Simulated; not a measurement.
# Vibrational spectrum of crystalline PtTe₂

Moncheite (PtTe₂), trigonal, space group P3̄m1 (No. 164), with a = 4.092 Å and c = 5.353 Å. Frequencies computed with PBE by density-functional perturbation theory on 3 × 3 × 2 wavevectors (a plane-wave cutoff of 420 eV and 9 × 9 × 6 k-points), at the computed lattice constants. The density of states beside it is slightly smoothed.

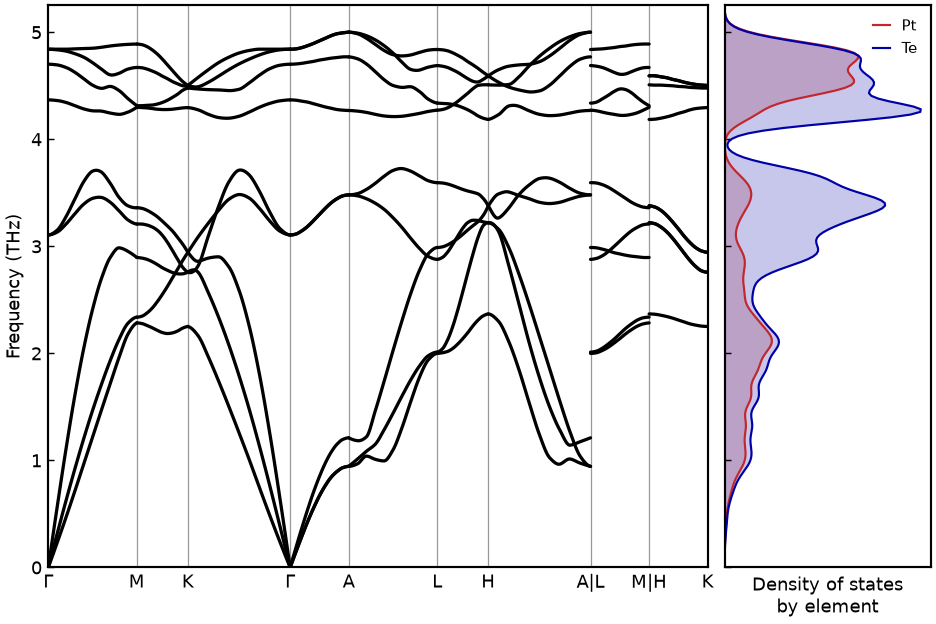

**What is the widest gap in the spectrum on these lines?** It runs from 3.73 to 4.19 THz, with five branches below it.

**Which of the acoustic branches coincide along a line from Γ?** Along Γ–A, for example, the two lowest branches coincide: they are the transverse acoustic pair, which reaches 0.94 THz at A.

**What do the slopes of the acoustic branches at Γ tell?** Next to Γ, towards M, the slopes of the three acoustic branches are 1.6, 2.2 and 4.0 km/s; these are the speeds of sound in that direction.

**What is the highest frequency on the path, in THz and in meV?** 5.00 THz, which is 20.7 meV.

Its layers are held together partly by dispersion forces, which PBE leaves out, so spacings and soft modes between them are uncertain.

Measured cost: 7.6 min on 8 threads of Arm Neoverse V2, shared host (DFPT phonons and electron-phonon coupling, PBE, Te2Pt, 3 atoms, k-mesh 9×9×6, cutoff 420 eV, q-mesh 3×3×2, dense mesh 12×12×8).
